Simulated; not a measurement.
# F on the H site in BaH₂: how the atoms around it move

F on the H site in BaH₂, a crystal with space group Pnma: charge state +1, in a supercell of 72 atoms whose total spin moment was set to 1 μB. The atoms were relaxed with PBEsol.

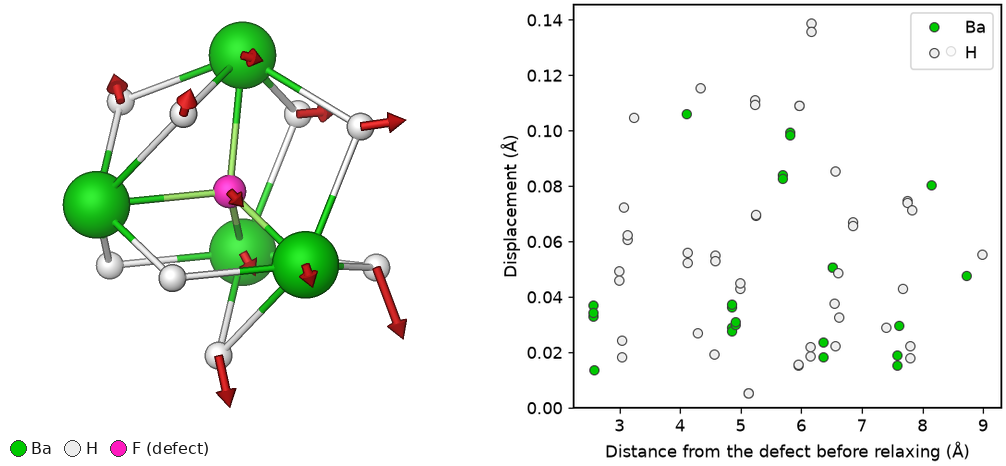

Left: the surroundings of the defect before relaxing, with arrows 14 times as long as the displacements. Right: how far each other atom moves.

The nearest neighbours of the F atom are four Ba. Their distance from it stays at 2.58 Å. Most of their motion is sideways. The largest displacement of another atom is 0.14 Å; beyond 3.9 Å, half the shortest distance between a defect and its periodic image, no atom moves by more than 0.14 Å.

The run (relaxation of atoms, PBEsol, spin-polarised, Ba24H47F, 72 atoms, charge +1, k-mesh 1×1×1, cutoff 420 eV) took 2.3 min on 4 threads of AMD EPYC 7R43 (Zen 3), shared host.
